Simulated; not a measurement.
# How the lattice of SiC takes up heat

Moissanite 3C (SiC) in the cubic space group F4̄3m, a = 4.326 Å. The phonons behind the curve were computed with LDA from force constants that density-functional perturbation theory gave on 4 × 4 × 4 wavevectors (a plane-wave cutoff of 1007 eV and 12 × 12 × 12 k-points).

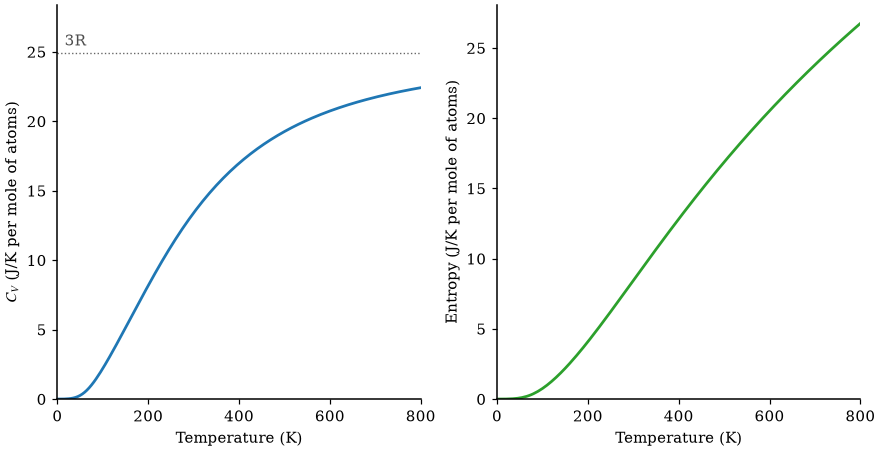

At 300 K the heat capacity is 13.4 J/K per mole of atoms, 54 % of the classical 3R = 24.9. It passes half of the classical value at 280 K. The highest phonon frequency is 974 cm⁻¹, which corresponds to 1401 K: far below that temperature the stiffest modes are hardly excited. The vibrational entropy at 300 K is 8.4 J/K per mole of atoms. The calculation is harmonic and at constant volume, so a measured heat capacity at constant pressure lies somewhat higher at high temperature.

Measured cost: 2.4 min on 4 threads of Arm Neoverse V1, shared host (DFPT phonons, LDA, SiC, 2 atoms, k-mesh 12×12×12, cutoff 1006.8 eV, q-mesh 4×4×4).
